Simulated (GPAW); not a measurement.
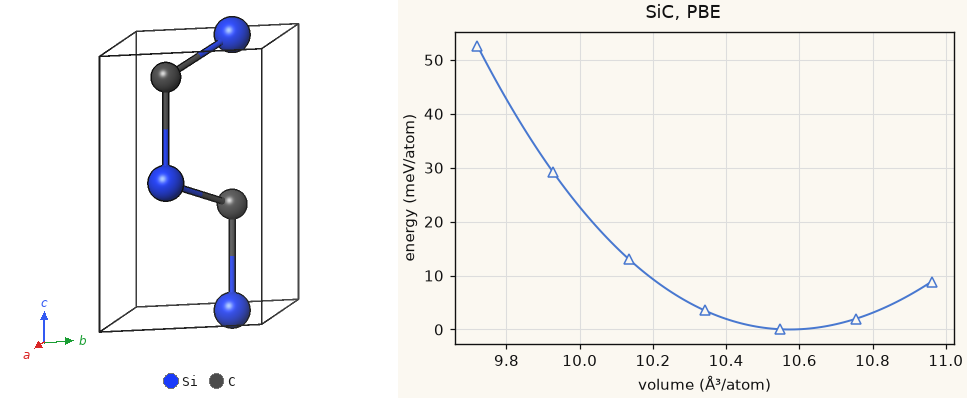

Plotted: energy against volume for SiC, space group P6_3mc (No. 186). The conventional cell is drawn beside the plot.

Structure:
```yaml
crystal:
  lattice:
    - [3.07600, 0.00000, 0.00000]
    - [-1.53800, 2.66389, 0.00000]
    - [0.00000, 0.00000, 5.04800]
  atoms:
    - { symbol: Si, position: [0.66667, 0.33333, 0.50000] }
    - { symbol: Si, position: [0.33333, 0.66667, 0.00000] }
    - { symbol: C, position: [0.66667, 0.33333, 0.88500] }
    - { symbol: C, position: [0.33333, 0.66667, 0.38500] }
```

Method: PAW DFT in plane waves, on a grid or in atomic orbitals, no spin polarisation; energies at scaled volumes of the given cell, shape and fractions fixed, counted from the fit's minimum, third-order Birch-Murnaghan fit (GPAW 26.7.0). Level: PBE.

```json
{"setting": "k mesh", "value": "7×7×4"}
{"setting": "occupations", "value": "Fermi–Dirac"}
{"setting": "smearing width", "value": "0.05 eV"}
{"setting": "potentials", "value": "GPAW PAW data sets (gpaw data 1.2.1)"}
{"setting": "program settings", "value": "basis fd"}
```

Q: How stiff is the solid, and where is its volume at rest?

A: A third-order Birch–Murnaghan fit gives V0 = 10.57 Å³/atom, B0 = 213 GPa and B′ = 4.0.

Keep in mind: grid eggbox errors; shape and atomic fractions are frozen while scaling, which makes layered, chain and framework solids too stiff.

Time and hardware: the PBE equation of state behind this (4 atoms in its input) took 3.7 min (wall time) on one thread of Intel Xeon Platinum 8375C (Ice Lake). The host was shared with other jobs, which can slow a run.
